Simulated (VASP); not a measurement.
## Run report: InP, geometry relaxation (part 1 of 3)

The run: geometry relaxation of InP (F-43m, 2 atoms in the cell). Method and program: Kohn-Sham DFT of a periodic cell, LDA, VASP PAW LDA potentials, recommended, no spin polarisation (VASP 6.6.1).

The structure derives from an entry of the Crystallography Open Database. It belongs to a series of runs on one base structure; here: relaxed at 40 GPa.

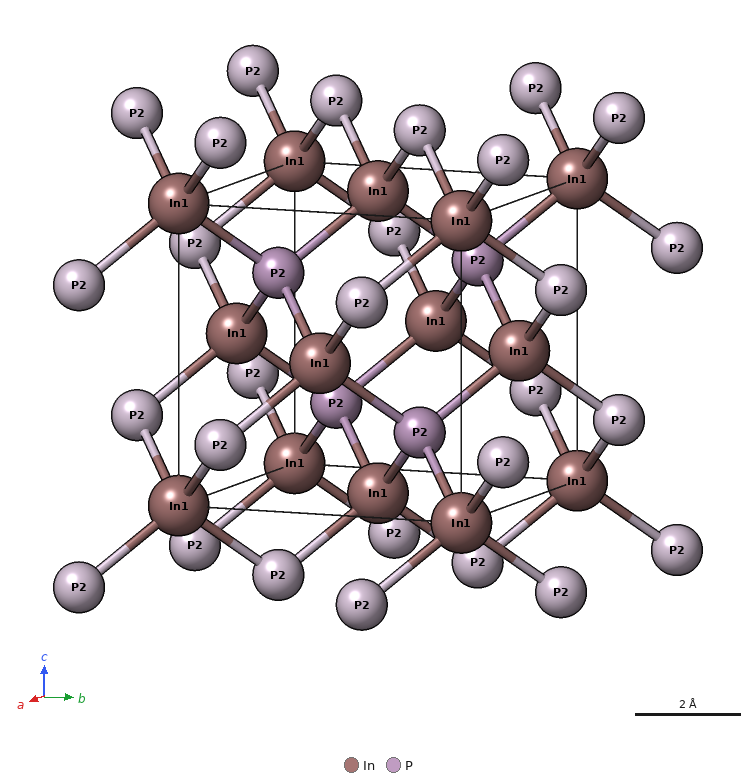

Figure 1. The structure as given in the input (ball-and-stick view of the cell 4 times as large as that of the calculation, set on its symmetry axes, seen slightly off an axis; neighbours outside the cell are drawn fainter; atoms are numbered from 1 in the order of the input). Near neighbours in the crystal (not all of them lie inside the picture): In has 4 P at 2.52 Å; P has 4 In at 2.52 Å.

INCAR
```
ALGO = Normal
EDIFF = 1E-7
EDIFFG = -0.001
ENCUT = 600
IBRION = 2
ISIF = 3
ISMEAR = 0
LASPH = T
LCHARG = F
LREAL = F
LWAVE = F
NELM = 100
NSW = 80
PREC = Accurate
PSTRESS = 400.0
SIGMA = 0.01
```

KPOINTS
```
k-points
0
Gamma
  10 10 10
```

POSCAR
```
InP
1.0
    0.0000000000      2.9135471699      2.9135471699
    2.9135471699      0.0000000000      2.9135471699
    2.9135471699      2.9135471699      0.0000000000
In P
1 1
Direct
    0.0000000000      0.0000000000      0.0000000000
    0.7500000000      0.7500000000      0.7500000000
```

Hardware: 1 thread of AMD EPYC (Zen 4), 64 GiB of memory available, shared host.

Launch command:
```bash
cat potpaw_LDA.64/In_d/POTCAR potpaw_LDA.64/P/POTCAR > POTCAR
mpirun -np 1 vasp_std > vasp.out
```

OSZICAR
```
N       E                     dE             d eps       ncg     rms          rms(c)
DAV:   1     0.118349710995E+03    0.11835E+03   -0.93960E+03  1237   0.173E+03
DAV:   2    -0.115746615215E+01   -0.11951E+03   -0.11572E+03  1262   0.357E+02
DAV:   3    -0.983716164306E+01   -0.86797E+01   -0.86202E+01  1582   0.960E+01
DAV:   4    -0.101048292315E+02   -0.26767E+00   -0.26742E+00  1440   0.177E+01
DAV:   5    -0.101176671747E+02   -0.12838E-01   -0.12837E-01  1798   0.360E+00    0.598E+00
DAV:   6    -0.972218203972E+01    0.39549E+00   -0.71590E-01  1818   0.157E+01    0.358E+00
DAV:   7    -0.967990609732E+01    0.42276E-01   -0.18368E-01  1641   0.385E+00    0.118E+00
DAV:   8    -0.967462912723E+01    0.52770E-02   -0.15491E-02  1703   0.176E+00    0.427E-01
DAV:   9    -0.967430151673E+01    0.32761E-03   -0.15561E-03  1570   0.644E-01    0.180E-01
DAV:  10    -0.967431620873E+01   -0.14692E-04   -0.15139E-04  1609   0.102E-01    0.115E-01
DAV:  11    -0.967431902546E+01   -0.28167E-05   -0.24011E-05  1821   0.673E-02    0.317E-02
DAV:  12    -0.967431753506E+01    0.14904E-05   -0.69062E-06  1495   0.511E-02    0.179E-02
DAV:  13    -0.967431749181E+01    0.43257E-07   -0.32218E-07  1375   0.549E-03
   1 F= 0.26750742E+01 E0= 0.26750742E+01  d E =0.267507E+01
       N       E                     dE             d eps       ncg     rms          rms(c)
DAV:   1    -0.257069818223E+03   -0.24740E+03   -0.23191E+03  1482   0.533E+02    0.175E+02
DAV:   2     0.560461460998E+01    0.26267E+03   -0.71409E+02  1307   0.729E+02    0.589E+01
DAV:   3     0.154045375182E+02    0.97999E+01   -0.88442E+01  1480   0.105E+02    0.281E+01
DAV:   4     0.201822415599E+02    0.47777E+01   -0.15603E+01  1622   0.102E+02    0.232E+01
DAV:   5     0.194817525049E+02   -0.70049E+00   -0.21625E+00  1500   0.160E+01    0.474E+00
DAV:   6     0.194727527596E+02   -0.89997E-02   -0.75348E-01  1575   0.240E+01    0.253E+00
DAV:   7     0.194670430181E+02   -0.57097E-02   -0.50277E-02  1687   0.257E+00    0.197E+00
DAV:   8     0.194728461523E+02    0.58031E-02   -0.17810E-02  1671   0.272E+00    0.138E+00
DAV:   9     0.194738335791E+02    0.98743E-03   -0.20105E-03  1512   0.372E-01    0.191E-01
DAV:  10     0.194738469001E+02    0.13321E-04   -0.84717E-05  1523   0.101E-01    0.113E-01
DAV:  11     0.194738555362E+02    0.86361E-05   -0.83933E-06  1586   0.324E-02    0.106E-01
DAV:  12     0.194738588532E+02    0.33170E-05   -0.50890E-06  1668   0.303E-02    0.247E-02
DAV:  13     0.194738588539E+02    0.68394E-09   -0.15507E-07  1197   0.441E-03
   2 F= 0.23753346E+02 E0= 0.23753421E+02  d E =0.210783E+02
       N       E                     dE             d eps       ncg     rms          rms(c)
DAV:   1    -0.953660454151E+02   -0.11484E+03   -0.37734E+03  1332   0.169E+03    0.197E+03
DAV:   2    -0.284504708363E+02    0.66916E+02   -0.29680E+02  1424   0.222E+02    0.717E+02
DAV:   3    -0.175387367257E+02    0.10912E+02   -0.14912E+01  1666   0.630E+01    0.552E+02
DAV:   4    -0.929598099427E+01    0.82428E+01   -0.19494E+01  1740   0.847E+01    0.106E+02
DAV:   5    -0.917234860394E+01    0.12363E+00   -0.13520E+00  1520   0.213E+01    0.815E+01
DAV:   6    -0.908143121511E+01    0.90917E-01   -0.58937E-02  1908   0.589E+00    0.896E+00
DAV:   7    -0.908101893033E+01    0.41228E-03   -0.92627E-03  1935   0.175E+00    0.253E+00
DAV:   8    -0.908106356558E+01   -0.44635E-04   -0.32025E-04  1584   0.244E-01    0.291E+00
DAV:   9    -0.908092284266E+01    0.14072E-03   -0.13198E-04  1613   0.380E-01    0.281E-01
DAV:  10    -0.908092292269E+01   -0.80026E-07   -0.19767E-05  1883   0.897E-02    0.869E-02
DAV:  11    -0.908092307687E+01   -0.15418E-06   -0.67781E-07  1704   0.113E-02    0.252E-02
DAV:  12    -0.908092308820E+01   -0.11335E-07   -0.25976E-08   701   0.241E-03
   3 F= 0.91604972E+00 E0= 0.91604972E+00  d E =-.175902E+01
       N       E                     dE             d eps       ncg     rms          rms(c)
DAV:   1    -0.907098052967E+01    0.99425E-02   -0.54591E+00  1572   0.578E+01    0.382E+00
DAV:   2    -0.885709903547E+01    0.21388E+00   -0.46508E-01  1557   0.228E+01    0.107E+00
DAV:   3    -0.882647097315E+01    0.30628E-01   -0.77516E-02  1643   0.796E+00    0.840E-01
DAV:   4    -0.882566272965E+01    0.80824E-03   -0.55807E-03  1277   0.782E-01    0.514E-01
DAV:   5    -0.882506712562E+01    0.59560E-03   -0.55352E-04  1794   0.423E-01    0.203E-01
DAV:   6    -0.882503575335E+01    0.31372E-04   -0.12222E-04  1883   0.166E-01    0.660E-02
DAV:   7    -0.882503662513E+01   -0.87178E-06   -0.17270E-05  1477   0.475E-02    0.229E-02
DAV:   8    -0.882503590490E+01    0.72023E-06   -0.29132E-06  1447   0.381E-02    0.708E-03
DAV:   9    -0.882503592597E+01   -0.21066E-07   -0.19442E-07   896   0.551E-03
   4 F= 0.80210214E+00 E0= 0.80210214E+00  d E =-.187297E+01
       N       E                     dE             d eps       ncg     rms          rms(c)
DAV:   1    -0.879363567159E+01    0.31400E-01   -0.73318E+00  1567   0.681E+01    0.456E+00
DAV:   2    -0.849933415853E+01    0.29430E+00   -0.63755E-01  1552   0.277E+01    0.124E+00
DAV:   3    -0.845805577266E+01    0.41278E-01   -0.10118E-01  1646   0.935E+00    0.101E+00
DAV:   4    -0.845676540631E+01    0.12904E-02   -0.79362E-03  1262   0.924E-01    0.598E-01
DAV:   5    -0.845600228140E+01    0.76312E-03   -0.73892E-04  1772   0.521E-01    0.249E-01
DAV:   6    -0.845595797233E+01    0.44309E-04   -0.17053E-04  1878   0.197E-01    0.829E-02
DAV:   7    -0.845595952396E+01   -0.15516E-05   -0.27473E-05  1781   0.572E-02    0.322E-02
DAV:   8    -0.845595824721E+01    0.12768E-05   -0.47845E-06  1427   0.432E-02    0.903E-03
DAV:   9    -0.845595827731E+01   -0.30102E-07   -0.28164E-07  1258   0.632E-03
   5 F= 0.75676203E+00 E0= 0.75676203E+00  d E =-.191831E+01
       N       E                     dE             d eps       ncg     rms          rms(c)
DAV:   1    -0.851876992379E+01   -0.62812E-01   -0.14829E-01  1572   0.103E+01    0.587E-01
DAV:   2    -0.851325204553E+01    0.55179E-02   -0.11451E-02  1582   0.338E+00    0.181E-01
DAV:   3    -0.851237463742E+01    0.87741E-03   -0.23206E-03  1651   0.141E+00    0.132E-01
DAV:   4    -0.851236536468E+01    0.92727E-05   -0.16534E-04  1267   0.143E-01    0.963E-02
DAV:   5    -0.851234224790E+01    0.23117E-04   -0.16387E-05  1825   0.566E-02    0.465E-02
DAV:   6    -0.851233936328E+01    0.28846E-05   -0.41645E-06  1848   0.228E-02    0.179E-02
DAV:   7    -0.851233925270E+01    0.11058E-06   -0.77372E-07  1522   0.117E-02    0.347E-03
DAV:   8    -0.851233921399E+01    0.38706E-07   -0.13032E-07   646   0.120E-02
   6 F= 0.75721284E+00 E0= 0.75721284E+00  d E =-.191786E+01
       N       E                     dE             d eps       ncg     rms          rms(c)
DAV:   1    -0.850989473357E+01    0.24445E-02   -0.28831E-04  1567   0.450E-01    0.259E-02
DAV:   2    -0.850988389404E+01    0.10840E-04   -0.22801E-05  1577   0.152E-01    0.786E-03
DAV:   3    -0.850988220551E+01    0.16885E-05   -0.44345E-06  1641   0.621E-02    0.600E-03
DAV:   4    -0.850988218180E+01    0.23705E-07   -0.32041E-07  1038   0.629E-03
   7 F= 0.75715176E+00 E0= 0.75715176E+00  d E =-.610847E-04
       N       E                     dE             d eps       ncg     rms          rms(c)
DAV:   1    -0.850260464850E+01    0.72776E-02   -0.25904E-03  1567   0.135E+00    0.779E-02
DAV:   2    -0.850250697335E+01    0.97675E-04   -0.20239E-04  1582   0.455E-01    0.236E-02
DAV:   3    -0.850249157059E+01    0.15403E-04   -0.39824E-05  1651   0.186E-01    0.180E-02
DAV:   4    -0.850249136128E+01    0.20930E-06   -0.28982E-06  1277   0.188E-02    0.127E-02
DAV:   5    -0.850249096478E+01    0.39650E-06   -0.28513E-07  1442   0.827E-03    0.570E-03
DAV:   6    -0.850249092063E+01    0.44153E-07   -0.52015E-08   666   0.322E-03
   8 F= 0.75699141E+00 E0= 0.75699141E+00  d E =-.221438E-03
       N       E                     dE             d eps       ncg     rms          rms(c)
DAV:   1    -0.850239225812E+01    0.98707E-04   -0.70631E-07  1092   0.223E-02    0.144E-03
DAV:   2    -0.850239222959E+01    0.28526E-07   -0.58511E-08   641   0.812E-03
   9 F= 0.75698949E+00 E0= 0.75698949E+00  d E =-.191149E-05
       N       E                     dE             d eps       ncg     rms          rms(c)
DAV:   1    -0.850209629220E+01    0.29597E-03   -0.37745E-06  1497   0.509E-02    0.302E-03
DAV:   2    -0.850209613458E+01    0.15762E-06   -0.31165E-07  1007   0.180E-02    0.943E-04
DAV:   3    -0.850209610886E+01    0.25724E-07   -0.60101E-08   621   0.740E-03
  10 F= 0.75698381E+00 E0= 0.75698381E+00  d E =-.759396E-05
       N       E                     dE             d eps       ncg     rms          rms(c)
DAV:   1    -0.850150445669E+01    0.59168E-03   -0.16654E-05  1522   0.109E-01    0.603E-03
DAV:   2    -0.850150383020E+01    0.62649E-06   -0.13018E-06  1472   0.367E-02    0.184E-03
DAV:   3    -0.850150373271E+01    0.97493E-07   -0.25536E-07  1002   0.150E-02
  11 F= 0.75697260E+00 E0= 0.75697260E+00  d E =-.188046E-04
       N       E                     dE             d eps       ncg     rms          rms(c)
DAV:   1    -0.850032137816E+01    0.11825E-02   -0.66508E-05  1527   0.216E-01    0.120E-02
DAV:   2    -0.850031882609E+01    0.25521E-05   -0.51027E-06  1592   0.726E-02    0.374E-03
DAV:   3    -0.850031840658E+01    0.41951E-06   -0.10236E-06  1166   0.301E-02    0.315E-03
DAV:   4    -0.850031840115E+01    0.54265E-08   -0.90122E-08   776   0.327E-03
  12 F= 0.75695084E+00 E0= 0.75695084E+00  d E =-.405678E-04
       N       E                     dE             d eps       ncg     rms          rms(c)
DAV:   1    -0.849795692225E+01    0.23615E-02   -0.26199E-04  1557   0.428E-01    0.244E-02
DAV:   2    -0.849794705065E+01    0.98716E-05   -0.20288E-05  1587   0.144E-01    0.745E-03
DAV:   3    -0.849794547183E+01    0.15788E-05   -0.40362E-06  1646   0.592E-02    0.587E-03
DAV:   4    -0.849794545064E+01    0.21194E-07   -0.29796E-07  1028   0.602E-03
  13 F= 0.75690991E+00 E0= 0.75690991E+00  d E =-.814921E-04
       N       E                     dE             d eps       ncg     rms          rms(c)
DAV:   1    -0.849323687367E+01    0.47086E-02   -0.10604E-03  1567   0.861E-01    0.495E-02
DAV:   2    -0.849319681773E+01    0.40056E-04   -0.82663E-05  1587   0.291E-01    0.151E-02
DAV:   3    -0.849319047080E+01    0.63469E-05   -0.16316E-05  1651   0.119E-01    0.116E-02
DAV:   4    -0.849319038434E+01    0.86458E-07   -0.11931E-06  1277   0.120E-02    0.827E-03
DAV:   5    -0.849319021633E+01    0.16801E-06   -0.91919E-08   851   0.532E-03    0.335E-03
DAV:   6    -0.849319019984E+01    0.16489E-07   -0.65147E-08   636   0.302E-03
  14 F= 0.75683867E+00 E0= 0.75683867E+00  d E =-.152732E-03
       N       E                     dE             d eps       ncg     rms          rms(c)
DAV:   1    -0.848382836014E+01    0.93619E-02   -0.42434E-03  1562   0.173E+00    0.101E-01
DAV:   2    -0.848366875276E+01    0.15961E-03   -0.33207E-04  1577   0.584E-01    0.305E-02
DAV:   3    -0.848364380143E+01    0.24951E-04   -0.65079E-05  1651   0.238E-01    0.227E-02
DAV:   4    -0.848364347395E+01    0.32748E-06   -0.47224E-06  1282   0.240E-02    0.161E-02
DAV:   5    -0.848364283606E+01    0.63789E-06   -0.45928E-07  1538   0.103E-02    0.731E-03
DAV:   6    -0.848364276318E+01    0.72886E-07   -0.84500E-08   716   0.403E-03
  15 F= 0.75673816E+00 E0= 0.75673816E+00  d E =-.253242E-03
       N       E                     dE             d eps       ncg     rms          rms(c)
DAV:   1    -0.846514630450E+01    0.18497E-01   -0.17034E-02  1567   0.346E+00    0.203E-01
DAV:   2    -0.846450366300E+01    0.64264E-03   -0.13389E-03  1577   0.118E+00    0.612E-02
DAV:   3    -0.846440375053E+01    0.99912E-04   -0.26054E-04  1641   0.476E-01    0.453E-02
DAV:   4    -0.846440240529E+01    0.13452E-05   -0.18923E-05  1277   0.481E-02    0.321E-02
DAV:   5    -0.846439987381E+01    0.25315E-05   -0.18951E-06  1879   0.208E-02    0.150E-02
DAV:   6    -0.846439959716E+01    0.27665E-06   -0.44457E-07  1619   0.779E-03    0.563E-03
DAV:   7    -0.846439958801E+01    0.91495E-08   -0.79070E-08   641   0.375E-03
  16 F= 0.75670558E+00 E0= 0.75670558E+00  d E =-.285830E-03
       N       E                     dE             d eps       ncg     rms          rms(c)
DAV:   1    -0.847108257532E+01   -0.66830E-02   -0.19981E-03  1557   0.119E+00    0.689E-02
DAV:   2    -0.847100800407E+01    0.74571E-04   -0.15564E-04  1577   0.398E-01    0.209E-02
DAV:   3    -0.847099630056E+01    0.11704E-04   -0.30635E-05  1646   0.163E-01    0.154E-02
DAV:   4    -0.847099614390E+01    0.15666E-06   -0.22271E-06  1267   0.165E-02    0.108E-02
DAV:   5    -0.847099584912E+01    0.29478E-06   -0.19762E-07  1220   0.720E-03    0.483E-03
DAV:   6    -0.847099581599E+01    0.33135E-07   -0.57007E-08   639   0.295E-03
  17 F= 0.75669137E+00 E0= 0.75669137E+00  d E =-.300032E-03
```

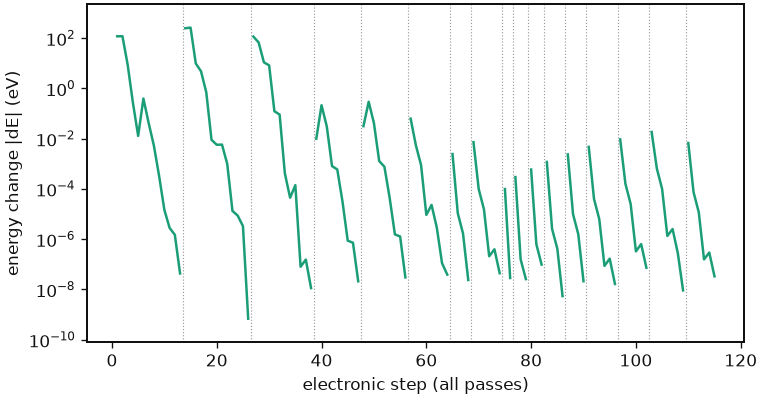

Figure 2. Convergence of the self-consistent field: energy change |dE| against the electronic step. Each stretch between dotted lines is the SCF of one geometry step of a relaxation. The 17 ionic steps take 2 to 13 electronic steps each. The density is held fixed in the first few steps, and dE rises again when its update begins.

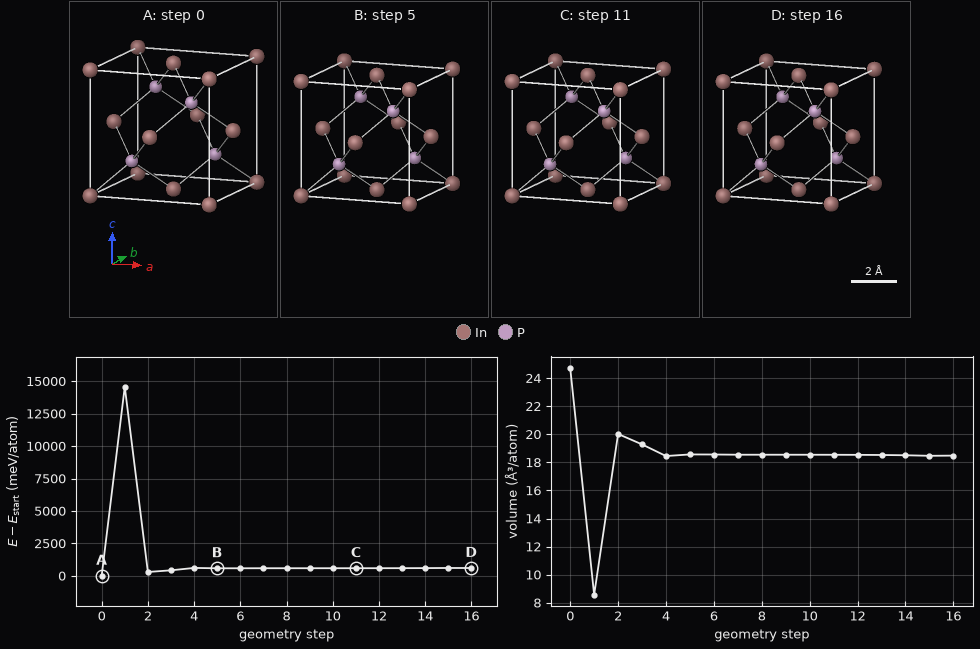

Figure 3. Frames of the relaxation (ball-and-stick view of the cell 4 times as large as that of the calculation, set on its symmetry axes, seen slightly off an axis) above the curves, on which the letters mark them (steps are counted from 0).

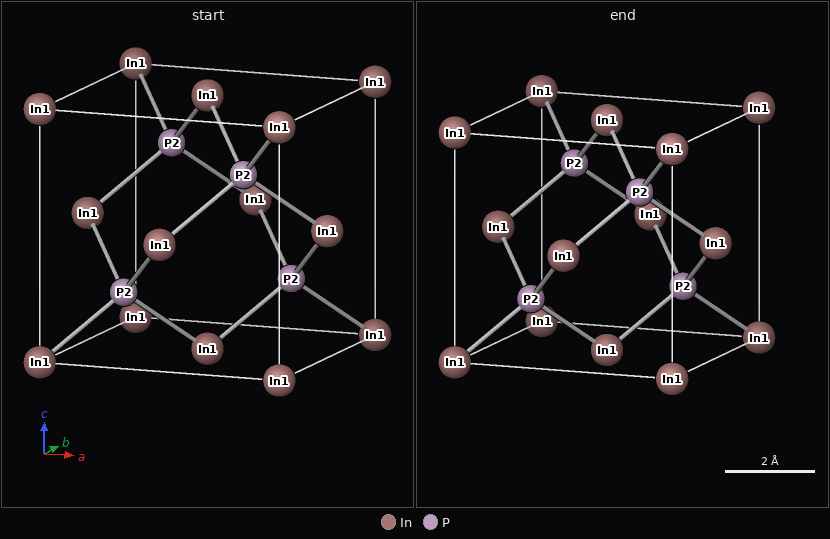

Figure 4. Before (left) and after (right) the relaxation, at one scale (ball-and-stick view of the cell 4 times as large as that of the calculation, set on its symmetry axes, seen slightly off an axis). No atom moves by more than 0.005 Å relative to the cell. The drawn cell changes as follows: a = b = c 5.827 → 5.288 Å (−9.3 %); the volume changes by −25.3 %. Distances before and after: In1–P2 2.523 → 2.290 Å. The space group stays F-43m (No. 216). Over 16 geometry steps the energy rises by 602 meV per atom. All forces vanish by symmetry, so only the cell relaxes. (Atoms are counted from 1 in the order of the input.)

Parts of OUTCAR
```
EDIFF = 1E-7
   EDIFFG = -0.001
   ENCUT = 600
   IBRION = 2
   ISIF = 3
   ISMEAR = 0
   LASPH = T
   LREAL = F
   NELM = 100
   NSW = 80
   PREC = Accurate
   PSTRESS = 400.0

 ion  position               nearest neighbor table
   1  0.000  0.000  0.000-   2 2.52   2 2.52   2 2.52   2 2.52
   2  0.750  0.750  0.750-   1 2.52   1 2.52   1 2.52   1 2.52

  LATTYP: Found a face centered cubic cell.
 ALAT       =     5.8270943398

  Lattice vectors:

 A1 = (   0.0000000000,   2.9135471699,   2.9135471699)
 A2 = (   2.9135471699,   0.0000000000,   2.9135471699)
 A3 = (   2.9135471699,   2.9135471699,   0.0000000000)

Analysis of symmetry for initial positions (statically):
=====================================================================
 Subroutine PRICEL returns:
 Original cell was already a primitive cell.

 Routine SETGRP: Setting up the symmetry group for a
 face centered cubic supercell.

 Subroutine GETGRP returns: Found 24 space group operations
 (whereof 24 operations were pure point group operations)
 out of a pool of 48 trial point group operations.

The static configuration has the point symmetry T_d .

Analysis of symmetry for dynamics (positions and initial velocities):
=====================================================================
 Subroutine PRICEL returns:
 Original cell was already a primitive cell.
```

Time and hardware: the LDA cell relaxation behind this (2 atoms in its input) needed 3.8 min on one MPI rank of AMD EPYC 9R14 (Zen 4). The machine was shared with other jobs, which can slow a run.
